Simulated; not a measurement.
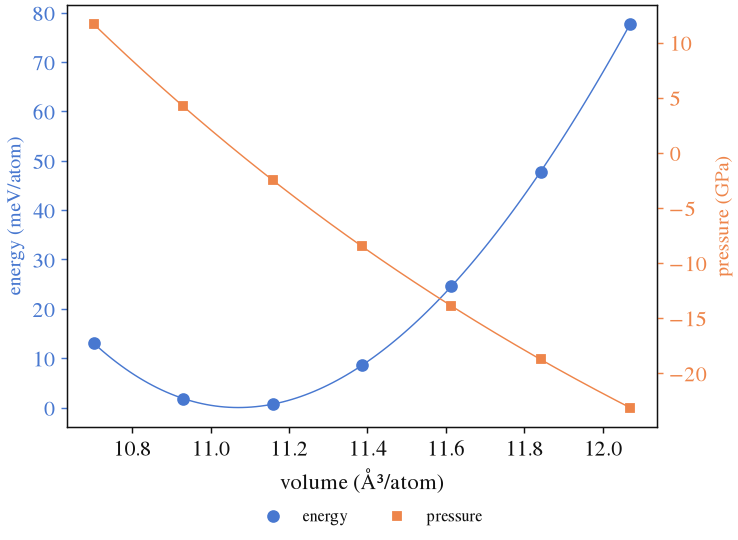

Caption: Energy and pressure against volume for HfWC₂, space group R-3m (No. 166).

A third-order Birch–Murnaghan fit gives V0 = 11.07 Å³/atom, B0 = 321 GPa and B′ = 4.2. The energy is 12.99 meV/atom at volume 10.70 Å³/atom and 77.61 meV/atom at 12.07 Å³/atom; the lowest computed point is at volume 11.16 Å³/atom (0.68 meV/atom), in a single well. The pressure falls from 11.64 GPa at volume 10.70 Å³/atom to −23.12 GPa at 12.07 Å³/atom, and changes sign near 11.07 Å³/atom.

Computed with an electronic-structure code: all-electron LAPW DFT, no spin polarisation; energies at scaled volumes of the given cell, shape and fractions fixed, counted from the fit's minimum, third-order Birch-Murnaghan fit. Level: PBEsol.

- k mesh: 10×10×10
- occupations: Fermi–Dirac
- smearing width: 0.05 eV
- potentials: all electron LAPW, scalar relativistic
- program settings: basis error eV/atom 0.001

Cell as given: a = 5.526 Å, b = 5.526 Å, c = 5.526 Å, α = 33.40°, β = 33.40°, γ = 33.40°; 4 atoms.

Note: shape and atomic fractions are frozen while scaling, which makes layered, chain and framework solids too stiff.

The PBEsol equation of state behind this (4 atoms in its input) took 12 min of wall time on 2 threads of AMD EPYC 7R43 (Zen 3). The host was shared, and the program was a development build.
